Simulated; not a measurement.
**Ti9O: geometry relaxation (part 1 of 2)**

The run: geometry relaxation of Ti9O (slab, 10 atoms in the cell). Method and program: DFT PBE, scalar-relativistic, plane waves, PAW, PAW set soft_1, no spin polarisation.

The structure derives from a Materials Project entry. The input holds or restrains some coordinates. Forces given for the steps count only the free coordinates. Figures and captions count atoms from 1; the log counts them from 0 in places.

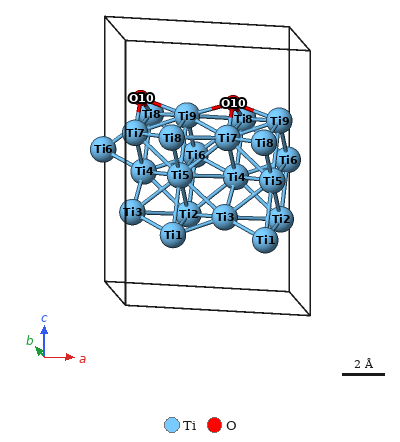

Figure 1. The starting structure (ball-and-stick view of the 2 × 1 repeat of the cell, with the vacuum cut short, seen slightly off an axis; atoms are numbered from 1 in the order of the input). An atom can appear more than once, as a periodic image.

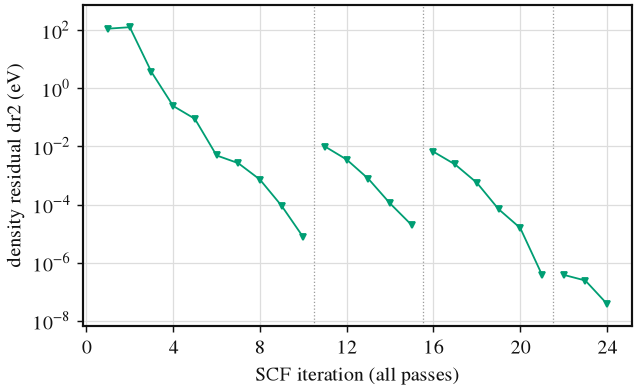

Figure 2. Convergence of the self-consistent field: density residual dr2 against the SCF iteration. The dotted lines part the SCF passes of the relaxation: geometry steps, rejected trials and re-solves on a re-selected basis. The passes take 10, 5, 6 and 3 iterations.

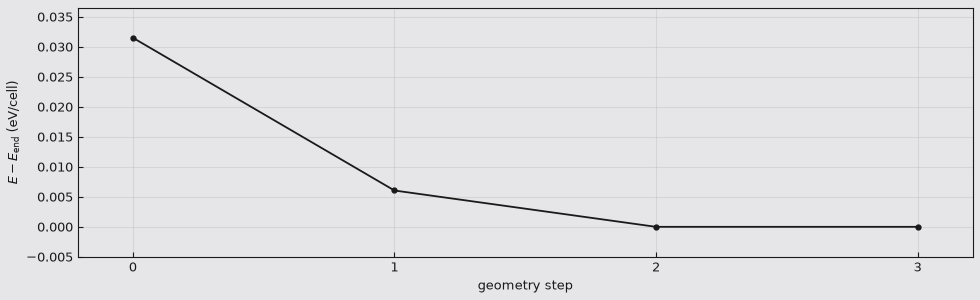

Figure 3. Progress of the restrained relaxation, step by step (the first geometry is step 0 here and step 1 in the log).

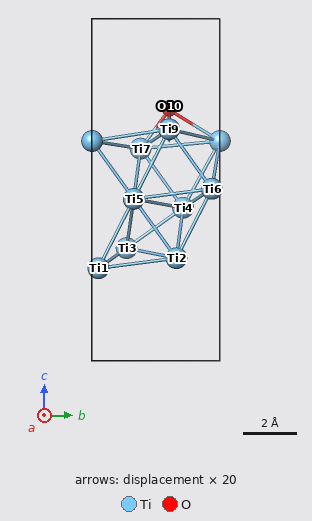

Figure 4. The starting structure with the displacements as blue arrows, magnified 20 times (ball-and-stick view of the cell of the calculation, with the vacuum cut short, along the a axis). After 3 geometry steps the energy has fallen by 31.5 meV per cell of the calculation. The largest force component goes from 1 to 0.021 eV/Å. The largest move is that of O10, 0.063 Å. Ti stays in place. The cell doesn't change. Among the contacts that change: Ti7–O10 1.840 → 1.790 Å, Ti8–O10 2.272 → 2.240 Å, Ti9–O10 2.406 → 2.388 Å. Among the angles that change: Ti9–O10–Ti9 144.2° → 147.0°, Ti7–O10–Ti8 94.8° → 97.3°. (Atoms are counted from 1 in the order of the input.)

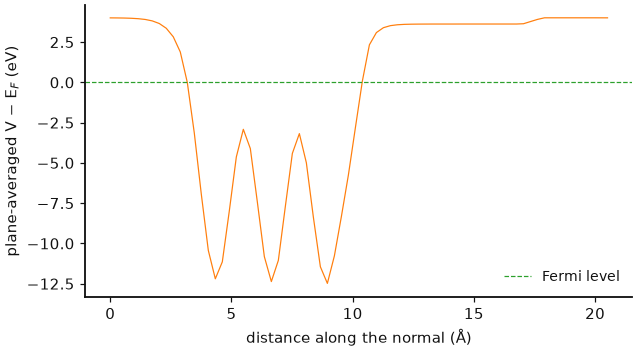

Figure 5. Plane average of the electrostatic potential energy of an electron across the cell, from the Fermi level. The vacuum level lies 3.62 eV above the Fermi level on the upper side and 4.01 eV on the lower.

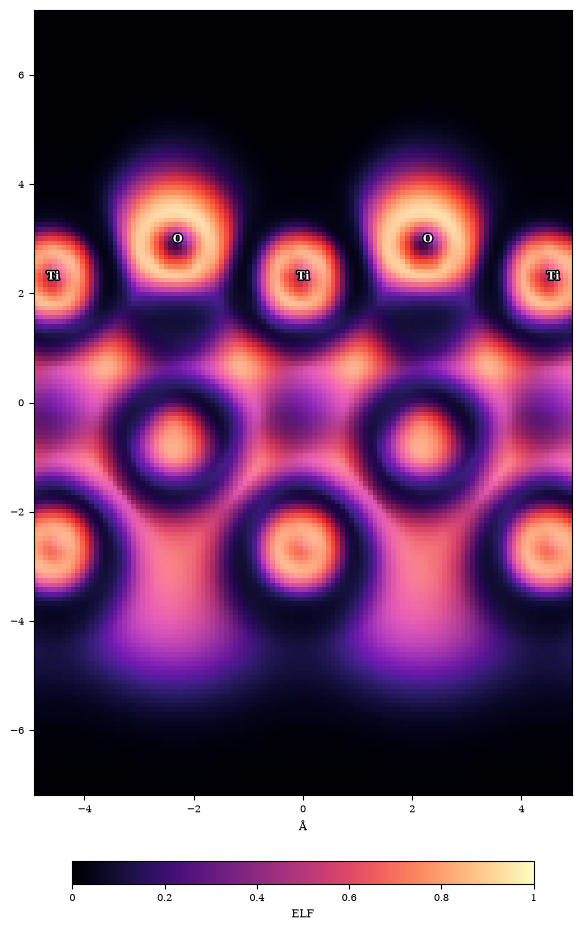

Figure 6. Electron localisation function on the (010) plane of the calculation cell, a cut from vacuum to vacuum. The section cuts through Ti and O sites. The strong features right at Ti lie inside the PAW spheres (semicore, d or f shells) and say nothing about bonding. In a PAW calculation such maps are meaningful between the atoms, not at the nuclei.

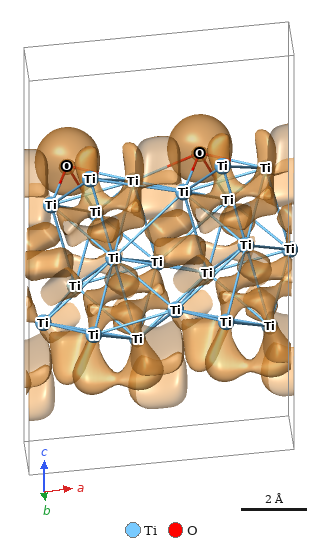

Figure 7. Isosurface of the electron localisation function at 0.55 (orange), seen at an oblique angle. Only the valence region is drawn (cores and ρ < 0.01 e/Å³ removed). Sticks mark near contacts. Values along the shortest contacts: Ti–O (1.79 Å): the ELF is about 0.25 at the midpoint; no shared pair; the contact is polar. Ti–Ti (2.64 Å): the ELF is about 0.10 at the midpoint (no localised pair between them).

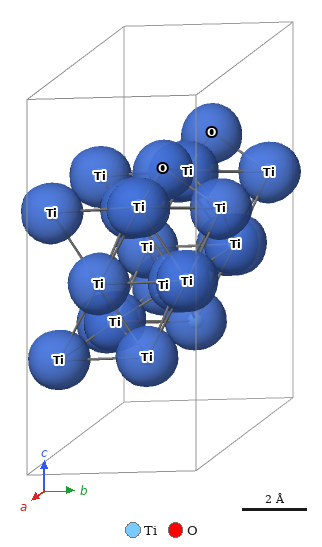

Figure 8. Isosurface of the valence electron density at 0.4 e/Å³ (blue), seen slightly off an axis. Sticks mark near contacts. At this value the density breaks into separate islands; it holds about 75 % of the electrons treated as valence (semicore included). It is pinched off along the Ti–Ti (2.64 Å), Ti–Ti (2.72 Å) and Ti–Ti (2.78 Å) contacts. On the grid the lowest density along these lines, outside the cores, is 1.1 e/Å³ (Ti–O, 1.79 Å), 0.22 e/Å³ (Ti–Ti, 2.64 Å), 0.21 e/Å³ (Ti–Ti, 2.72 Å) and 0.2 e/Å³ (Ti–Ti, 2.78 Å).

The input that produced these results follows, with the program's output.

The input
```yaml
crystal:
  lattice:
    - [4.5793473384, 0.0, 0.0]
    - [-2.2896736692, 4.8731803162, 0.0]
    - [0.0, 0.0, 20.8008028743]
  atoms:
    - { symbol: Ti, position: [0.5259511638, 0.0519023277, 0.1923002696] }
    - { symbol: Ti, position: [0.8311413966, 0.6622827932, 0.2107665516] }
    - { symbol: Ti, position: [0.1363316294, 0.2726632588, 0.2292328336] }
    - { symbol: Ti, position: [0.3570925604, 0.7141851209, 0.3030979614] }
    - { symbol: Ti, position: [0.6640848036, 0.3281368293, 0.3193552712] }
    - { symbol: Ti, position: [0.9697449199, 0.9393324566, 0.3378269323] }
    - { symbol: Ti, position: [0.1905287717, 0.3816414157, 0.4115069868] }
    - { symbol: Ti, position: [0.5011079537, 0.0025593275, 0.4254608481] }
    - { symbol: Ti, position: [0.8026484483, 0.6055378328, 0.447136725] }
    - { symbol: O, position: [1.3026484483, 0.6055378328, 0.4827122749] }
basis:
  ecutwfc: 420
kpoints:
  mp_grid: { grid: [7, 6, 1] }
hamiltonian:
  xc: pbe
  pseudopotentials: { kind: paw, paw: { folder: soft_1 } }
scf:
  occupations: { method: gaussian, width: 0.1 }
output:
  forces: true
  eigenvalues: true
  write_density: true
  write_potential: true
  elf: true
  volumetric_format: npy
relax:
  adjacent_minimum: "off"
  f_tol: 0.025
  max_steps: 16
  constraints: [{ sites: [0, 1, 2, 3, 4, 5, 6, 7, 8] }, { sites: [9], fix: xy }]
efield:
  axis: 3
  dipole_correction: true
  ramp_width: 0.04
```

Command:
```bash
dft run input.yaml --threads 4 --pin off --max-ram 12288MiB --backend cpu --events-out ev --progress --plain --runs-dir out
```

What the program printed
```
Engine: dft, x86_64-unknown-linux-gnu
Pseudopotentials: kind: paw
Pseudopotential: Ti, paw, valence charge 12, recommended cutoff 420 eV (normal), [file]
Pseudopotential: O, paw, valence charge 6, recommended cutoff 420 eV (normal), [file]
Functional definition: PBE
  parameter kappa = 0.804
  parameter beta = 0.06672455060314922
  exchange = pbe_x(kappa = kappa, mu = beta*pi^2/3)
  correlation = pbe_c(beta = beta)
Crystal: 10 atoms, lattice volume = 464.190 Å³
Basis set: ecut = 420 eV, 9023 PW (Γ), exchange–correlation on 64×72×288 points (8 copies of the dense FFT grid, shifted against one another)
Bands: 69, of which v1, the nominal top of the filled ones, is band 57 counted from 1 (56 counted from 0)
Symmetry: 1 space group operations
Space group: P1 (ITA 1), of the structure as read, at distance tolerance 7.7e-5 Å
k-points: 22 of 42 (time reversal used)
Non-local potential: Ti, projectors of the file, l = 0: 3, l = 1: 2, l = 2: 3, l = 3: 1
Non-local potential: O, projectors of the file, l = 0: 2, l = 1: 2, l = 2: 1
PAW form: soft (Blöchl's): semilocal exchange-correlation on the pseudo side does not see the compensation charge
PAW one-centre angular grid: Ti, 590 points (default); XC on 64 Gauss nodes
PAW one-centre angular grid: O, 110 points (default); XC on 64 Gauss nodes
Initial density: superposition of atomic densities (neutral atoms: chi_scale 0, normalization atom)
Initial wavefunctions: pseudopotential atomic-orbital guess
Functional: x = pbe(κ = 0.804, μ = 0.2195149727645171), c = pbe(β = 0.06672455060314922)
SCF iter   1: F=—  HF=-23071.582406 eV  |F-HF|=—  |Δ(HF+E_count)|=         —  Δρ=6.74e-2  dr2=1.13e2  ethr=3.10e-3  p=0.000 e·Å  D=1.06e-7 V/Å  ΔV_dip=-0.00 eV  dr2_dipole=2.14e0  V_vac-E_F(+/−)=7.97/7.97 eV  ⟨swp⟩=10.2  Hψ=7541  notcnv=0
efield: sawtooth ramp at fractional position 0.8175 (placed from the atoms, in the widest stretch of the axis that holds none; the zero of the levels goes with the place), width 0.0400; the density the first Hamiltonian is built on has a dipole p = 0.000 e·Å; the dipole correction subtracts the counter field D = 1.06e-7 V/Å, which shifts the + side's vacuum level by -0.00 eV against the − side's; the planar-averaged density in the ramp window peaks in size at 2.8e-7 e/Å³
preconditioner: auto → LDOS  [metal: Δε(μ)=0.004 eV  Ē_g=3.360 eV  σ=0.100 eV  W_gap=0.02  n_scr=80 (ndim 8)  ℏωp=10.9 eV  f_vac=0.552  D(μ)=15.50/eV (n_scr^D=114)  β→1.0]
SCF iter   2: F=—  HF=-23069.063425 eV  |F-HF|=—  |Δ(HF+E_count)|=    2.52e0  Δρ=7.17e-2  dr2=1.27e2  ethr=3.10e-3  p=-0.174 e·Å  D=-6.76e-2 V/Å  ΔV_dip=1.41 eV  dr2_dipole=1.66e1  V_vac-E_F(+/−)=2.16/0.76 eV  ⟨swp⟩=9.5  Hψ=6072  notcnv=0  defer=88
SCF iter   3: F=—  HF=-23061.515099 eV  |F-HF|=—  |Δ(HF+E_count)|=    7.55e0  Δρ=1.63e-2  dr2=3.64e0  ethr=3.10e-3  p=-0.033 e·Å  D=-1.27e-2 V/Å  ΔV_dip=0.26 eV  dr2_dipole=9.45e-1  V_vac-E_F(+/−)=4.48/4.22 eV  ⟨swp⟩=8.7  Hψ=5506  notcnv=0  defer=55
SCF iter   4: F=—  HF=-23061.441350 eV  |F-HF|=—  |Δ(HF+E_count)|=   7.37e-2  Δρ=4.84e-3  dr2=2.47e-1  ethr=3.10e-3  p=0.012 e·Å  D=4.72e-3 V/Å  ΔV_dip=-0.10 eV  dr2_dipole=1.39e-2  V_vac-E_F(+/−)=4.25/4.35 eV  ⟨swp⟩=2.9  Hψ=2080  notcnv=0  defer=47
SCF iter   5: F=—  HF=-23061.444883 eV  |F-HF|=—  |Δ(HF+E_count)|=   3.53e-3  Δρ=3.13e-3  dr2=8.92e-2  ethr=2.17e-4  p=0.023 e·Å  D=8.77e-3 V/Å  ΔV_dip=-0.18 eV  dr2_dipole=6.83e-3  V_vac-E_F(+/−)=3.91/4.09 eV  ⟨swp⟩=3.1  Hψ=2227  notcnv=0  defer=48
SCF iter   6: F=—  HF=-23061.443123 eV  |F-HF|=—  |Δ(HF+E_count)|=   1.76e-3  Δρ=8.15e-4  dr2=4.91e-3  ethr=7.83e-5  p=0.029 e·Å  D=1.12e-2 V/Å  ΔV_dip=-0.23 eV  dr2_dipole=2.41e-5  V_vac-E_F(+/−)=3.83/4.06 eV  ⟨swp⟩=2.1  Hψ=2055  notcnv=0  defer=47
SCF iter   7: F=—  HF=-23061.444397 eV  |F-HF|=—  |Δ(HF+E_count)|=   1.27e-3  Δρ=4.15e-4  dr2=2.66e-3  ethr=4.31e-6  p=0.031 e·Å  D=1.20e-2 V/Å  ΔV_dip=-0.25 eV  dr2_dipole=1.87e-4  V_vac-E_F(+/−)=3.80/4.05 eV  ⟨swp⟩=2.6  Hψ=2014  notcnv=0  defer=46
SCF iter   8: F=—  HF=-23061.444484 eV  |F-HF|=—  |Δ(HF+E_count)|=   8.65e-5  Δρ=2.00e-4  dr2=7.24e-4  ethr=2.34e-6  p=0.031 e·Å  D=1.21e-2 V/Å  ΔV_dip=-0.25 eV  dr2_dipole=1.74e-5  V_vac-E_F(+/−)=3.79/4.04 eV  ⟨swp⟩=1.7  Hψ=1520  notcnv=0  defer=46
SCF iter   9: F=—  HF=-23061.444468 eV  |F-HF|=—  |Δ(HF+E_count)|=   1.58e-5  Δρ=7.16e-5  dr2=9.05e-5  ethr=6.35e-7  p=0.031 e·Å  D=1.22e-2 V/Å  ΔV_dip=-0.25 eV  dr2_dipole=7.40e-7  V_vac-E_F(+/−)=3.77/4.02 eV  ⟨swp⟩=2.0  Hψ=1884  notcnv=0  defer=46
SCF iter  10: F=-23061.444463 eV  HF=-23061.444465 eV  |F-HF|=2.52e-6  |Δ(HF+E_count)|=   2.62e-6  Δρ=2.75e-5  dr2=7.47e-6  ethr=1.37e-8  p=0.031 e·Å  D=1.22e-2 V/Å  ΔV_dip=-0.25 eV  dr2_dipole=2.23e-9  V_vac-E_F(+/−)=3.76/4.02 eV  ⟨swp⟩=36.5  Hψ=18885  notcnv=0
SCF 1 converged in 10 iterations: F = -23061.444463 eV  dr2 = 7.47e-6
  Residual-converged pass: ⟨swp⟩=1.1  Hψ=1608  notcnv=0  max |occ|·‖R‖ = 7.0e-9 eV (tolerance 1.0e-8 eV)  dr2=7.47e-6  dr2_onsite=3.46e-7  max |Δocc| = 2.2e-10
  greatest PAW one-centre occupation: 0.999 electrons in one spin orbital (limit 2), on the Ti atom at site 4 (counted from 0), in its partial waves of l = 0
relax step   1: F+E_penalty+E_count = -23061.44446279 eV  Δ(F+E_penalty+E_count) = +0.000e0 eV  max|allowed force component| = 9.965e-1 eV/Å  Δτ_max = 0.0000 Å  (10 SCF iters, dr2 threshold 1.56e-5 eV, accepted)
Initial density: handed on by an earlier stage of this run
Initial wavefunctions: those handed on with the density
iter 1 solved again at ethr=8.38e-6 eV; its pass at ethr=3.10e-3 eV (dr2=9.55e-3 eV) is discarded
SCF iter   1: F=—  HF=-23061.472392 eV  |F-HF|=—  |Δ(HF+E_count)|=         —  Δρ=1.21e-3  dr2=9.93e-3  ethr=8.38e-6  p=0.031 e·Å  D=1.22e-2 V/Å  ΔV_dip=-0.25 eV  dr2_dipole=4.34e-5  V_vac-E_F(+/−)=3.76/4.02 eV  ⟨swp⟩=2.1  Hψ=3903  notcnv=0  defer=37
efield: sawtooth ramp at fractional position 0.8175 (handed on by an earlier solve), width 0.0400; the density the first Hamiltonian is built on has a dipole p = 0.031 e·Å; the dipole correction subtracts the counter field D = 1.22e-2 V/Å, which shifts the + side's vacuum level by -0.25 eV against the − side's; the planar-averaged density in the ramp window peaks in size at 1.6e-6 e/Å³
preconditioner: auto → LDOS  [metal: Δε(μ)=0.002 eV  Ē_g=2.705 eV  σ=0.100 eV  W_gap=0.01  n_scr=80 (ndim 8)  ℏωp=10.9 eV  f_vac=0.574  D(μ)=16.06/eV (n_scr^D=118)  β→1.0]
SCF iter   2: F=—  HF=-23061.470445 eV  |F-HF|=—  |Δ(HF+E_count)|=   1.95e-3  Δρ=6.46e-4  dr2=3.53e-3  ethr=8.38e-6  p=0.042 e·Å  D=1.63e-2 V/Å  ΔV_dip=-0.34 eV  dr2_dipole=5.80e-4  V_vac-E_F(+/−)=3.67/4.01 eV  ⟨swp⟩=2.0  Hψ=1954  notcnv=0  defer=37
SCF iter   3: F=—  HF=-23061.469947 eV  |F-HF|=—  |Δ(HF+E_count)|=   4.97e-4  Δρ=2.05e-4  dr2=7.67e-4  ethr=3.10e-6  p=0.040 e·Å  D=1.55e-2 V/Å  ΔV_dip=-0.32 eV  dr2_dipole=1.84e-4  V_vac-E_F(+/−)=3.69/4.01 eV  ⟨swp⟩=2.0  Hψ=2179  notcnv=0  defer=37
SCF iter   4: F=—  HF=-23061.469931 eV  |F-HF|=—  |Δ(HF+E_count)|=   1.67e-5  Δρ=7.29e-5  dr2=1.09e-4  ethr=6.73e-7  p=0.040 e·Å  D=1.58e-2 V/Å  ΔV_dip=-0.33 eV  dr2_dipole=3.12e-5  V_vac-E_F(+/−)=3.68/4.01 eV  ⟨swp⟩=2.0  Hψ=2012  notcnv=0  defer=37
SCF iter   5: F=-23061.469916 eV  HF=-23061.469935 eV  |F-HF|=1.91e-5  |Δ(HF+E_count)|=   4.17e-6  Δρ=4.31e-5  dr2=1.95e-5  ethr=5.44e-8  p=0.041 e·Å  D=1.58e-2 V/Å  ΔV_dip=-0.33 eV  dr2_dipole=3.44e-6  V_vac-E_F(+/−)=3.68/4.01 eV  ⟨swp⟩=23.3  Hψ=14746  notcnv=0
SCF 2 converged in 5 iterations: F = -23061.469916 eV  dr2 = 1.95e-5
relax step   2: F+E_penalty+E_count = -23061.46991577 eV  Δ(F+E_penalty+E_count) = -2.545e-2 eV  max|allowed force component| = 4.496e-1 eV/Å  Δτ_max = 0.0350 Å  (5 SCF iters, dr2 threshold 6.21e-5 eV, accepted)
```

Cost: the PBE relaxation behind this (10 atoms in its input) needed 59 s on 4 threads of Intel Xeon Platinum 8488C (Sapphire Rapids), with a peak memory of 1.4 GiB. The host was shared, so the time is rough. The program was a development build.
